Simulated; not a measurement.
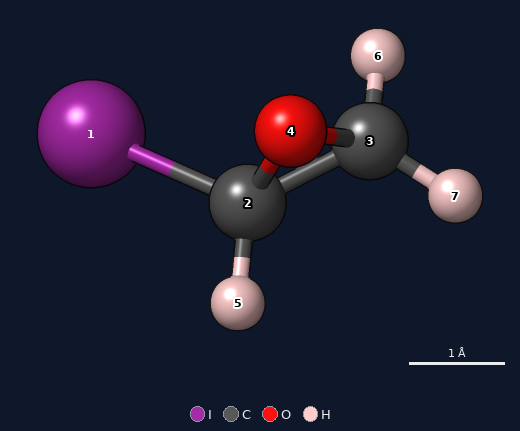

The structure (ball-and-stick view, seen at a tilt; atoms are numbered from 1 in the order of the input). Bond lengths as drawn: C–C 1.45 Å, C–H 1.08 to 1.09 Å, C–I 2.13 Å and C–O 1.38 to 1.43 Å.

# Single-point calculation, with input and output: C2H3IO

- system: C2H3IO
- method: RKS PBE0-D4/def2-TZVPP

The geometry comes from this level: PBE0-D4/def2-TZVP.

Log
```
Functional definition: PBE0
  name "PBE0"
  cite "Adamo & Barone, J. Chem. Phys. 110, 6158 (1999) doi:10.1063/1.478522"
  cite "Perdew, Burke & Ernzerhof, Phys. Rev. Lett. 77, 3865 (1996) doi:10.1103/PhysRevLett.77.3865"
  parent pbe
  parameter a = 0.25
  parameter kappa = 0.804
  parameter beta = 0.06672455060314922
  exchange = (1 - a)*pbe_x(kappa = kappa, mu = beta*pi^2/3) + a*exact_x
  correlation = pbe_c(beta = beta)
1106 factors; their error is unknown
mean field evaluation 1: about -12262.2197 eV, gradient 4.4e1 eV
mean field evaluation 2: about -12256.2484 eV, gradient 6.9e1 eV
mean field evaluation 4: about -12266.5681 eV, gradient 4.8e0 eV
mean field evaluation 8: about -12266.6092 eV, gradient 1.2e-1 eV
mean field evaluation 16: about -12266.8821 eV, gradient 7.3e-4 eV
mean field -12266.88214524 eV, -450.7996040462 hartree, gradient 7.2e-5 eV, S^2 0.000000; 0 other end points of the search recorded, 0 dependent functions left out
reference -12266.88217050 eV, -450.7996049746 hartree; 24, 24 occupied and 161, 161 virtual orbitals, 1106 factors
Total energy: -12267.00088796 eV, -450.8039677608 hartree
```

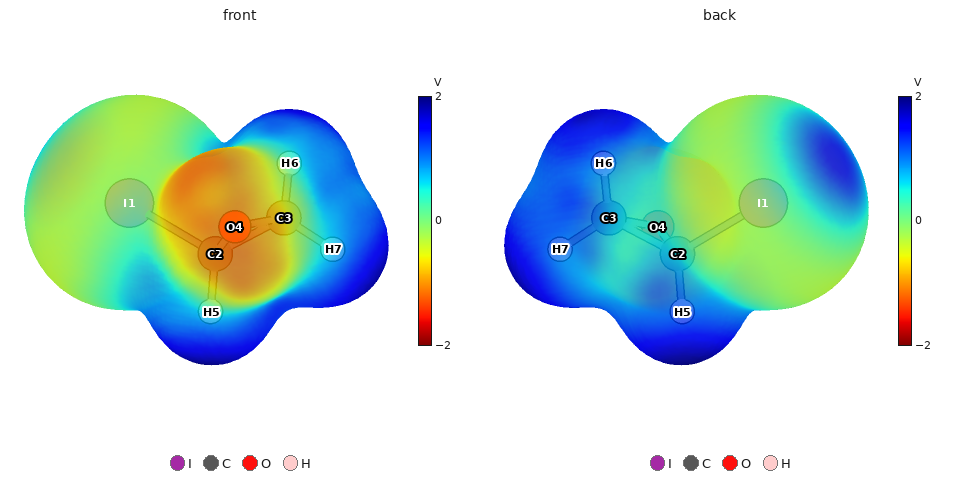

The electrostatic potential painted on the density surface at 0.004 e/bohr³, seen at a tilt and from behind; the colour scale runs from red (negative) to blue (positive). A positive charge is drawn to the negative regions and a negative charge to the positive ones.

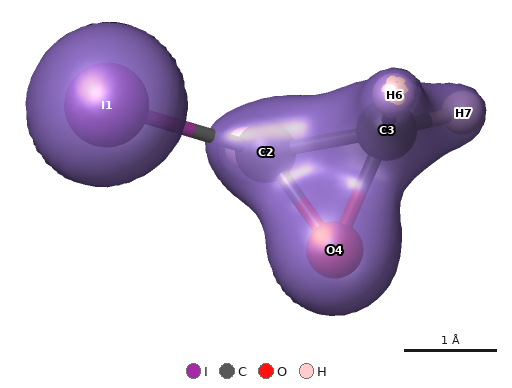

Isosurface of the electron density at 1 e/Å³ (purple), seen from the side. At this value the surface falls into two separate pieces. It is pinched off along the C–I (2.13 Å) contacts. On the grid the lowest density along these lines, outside the cores, is 1.9 e/Å³ (C–O, 1.38 Å), 1.8 e/Å³ (C–C, 1.45 Å), 0.85 e/Å³ (C–I, 2.13 Å) and 2 e/Å³ (C–H, 1.08 Å).

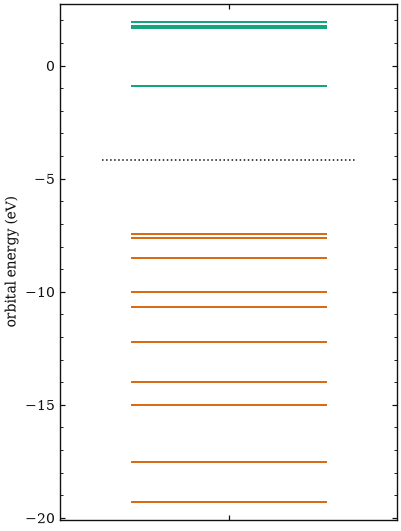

Orbital energies near the frontier; the dotted line parts filled from empty levels, and levels within 0.02 eV of each other stand side by side. Highest filled −7.43 eV, lowest empty −0.92 eV, 6.51 eV apart.

This output came from the following input.

Input
```yaml
crystal:
  periodic: [false, false, false]
  atoms:
    - {symbol: I, position_ang: [-2.407280, -0.141207, 0.115953]}
    - {symbol: C, position_ang: [-0.387158, 0.058373, -0.513192]}
    - {symbol: C, position_ang: [0.694336, 0.026380, 0.456856]}
    - {symbol: O, position_ang: [0.426940, -1.057900, -0.436182]}
    - {symbol: H, position_ang: [-0.336688, 0.642444, -1.425784]}
    - {symbol: H, position_ang: [0.457337, -0.166320, 1.498441]}
    - {symbol: H, position_ang: [1.613712, 0.570130, 0.258207]}
basis:
  gaussian: {orbitals: def2-TZVPP}
hamiltonian: {xc: pbe0, dispersion: d4}
output: {orbitals: {seedname: orbitals}}
```

Command:
```bash
dft run in.yaml --threads 2 --pin off --events-out ev --progress --plain --max-ram 4352MiB
```

Results in brief

| quantity | value |
| --- | --- |
| outcome | converged |
| total energy | −12267.0009 eV |
| mean-field energy | −12266.8822 eV |
| dispersion energy | −0.1187 eV |
| SCF solution under orbital rotations | stable |
| HOMO | −7.43 eV |
| LUMO | −0.92 eV |
| hardware | 2 threads of Arm Neoverse V1, 23 GiB of memory available, shared host |
| wall time | 3.4 s (CPU time 6.5 s) |
| peak memory | 0.36 GiB |
